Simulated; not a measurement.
# Direct or indirect: MgTe (F-43m)

```
CELL_PARAMETERS angstrom
0.00000 3.23200 3.23200
3.23200 0.00000 3.23200
3.23200 3.23200 0.00000
ATOMIC_POSITIONS crystal
Te 0.25000 0.25000 0.25000
Mg 0.00000 0.00000 0.00000
```

Method: PBE, independent particles, without spin-orbit coupling, line width 0.1 eV (Gaussian). The band structure gives a fundamental gap of 2.42 eV. The spectrum of vertical transitions near the edge:

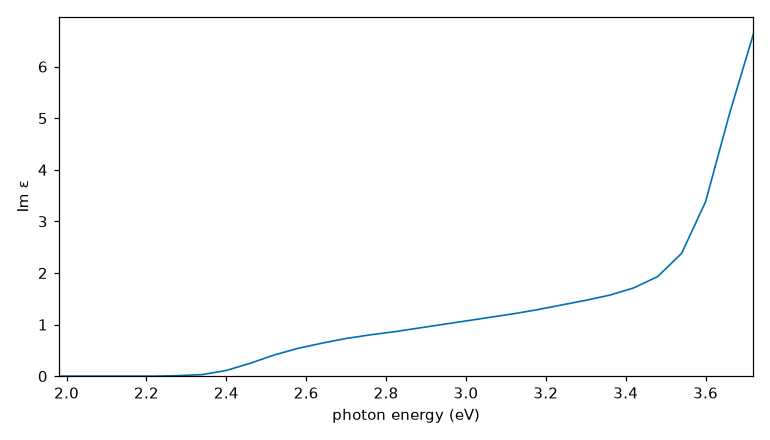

Question: Is the gap direct or indirect, and about where do vertical transitions set in?

Answer: Direct: the band path has its least direct gap at the fundamental one, 2.42 eV, and the curves rise from there. Lines are broadened by 0.1 eV, which spreads the edge.

Run times and hardware (PBE, MgTe, 2 atoms, k-mesh 7×7×7, cutoff 420 eV), all on 4 threads of AMD EPYC (Zen 3), shared host:

| run | dense mesh | wall time |
| --- | --- | --- |
| SCF and bands | – | 4.5 s |
| SCF and optical response | 6×6×6 | 13 s |

[Logs are printed without paths, hosts, clocks, repeated set-up lines and the standing remarks that a program may print on its own settings, such as how far it seeks lower states.]
